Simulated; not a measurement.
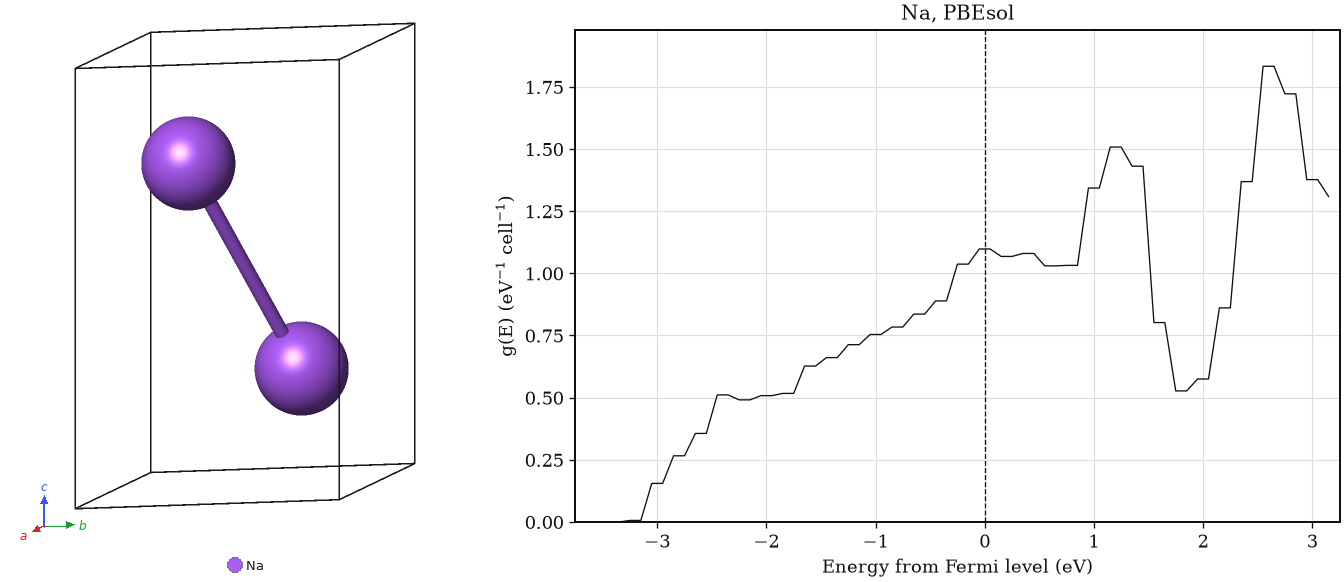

Density of states, beside the structure. Energies are counted from the Fermi level.

System: hcp Na, space group P6_3/mmc (No. 194), 2 atoms in the cell; a = 3.767 Å, c = 6.154 Å (hexagonal axes).

PBEsol, all-electron LAPW, no spin polarisation, no spin-orbit coupling, 8×8×5 k mesh in the self-consistent step, Methfessel-Paxton smearing of 0.1 eV.

**What is the density of states at the Fermi level?**

It is a metal. The density of states at the Fermi level is about 1.1 per eV and cell (mean within 0.25 eV), or 0.54 per atom.

The density of states comes from the program's own step for it, whose mesh and broadening can differ from those of the self-consistent step. This isn't the form of Na at room conditions, which is bcc.

Cost: the run behind this (2 atoms in its input) needed 1.4 s (wall time) on one thread of Arm Neoverse V2, with a peak memory of 0.19 GiB. The host was shared with other jobs. The program was a development build.
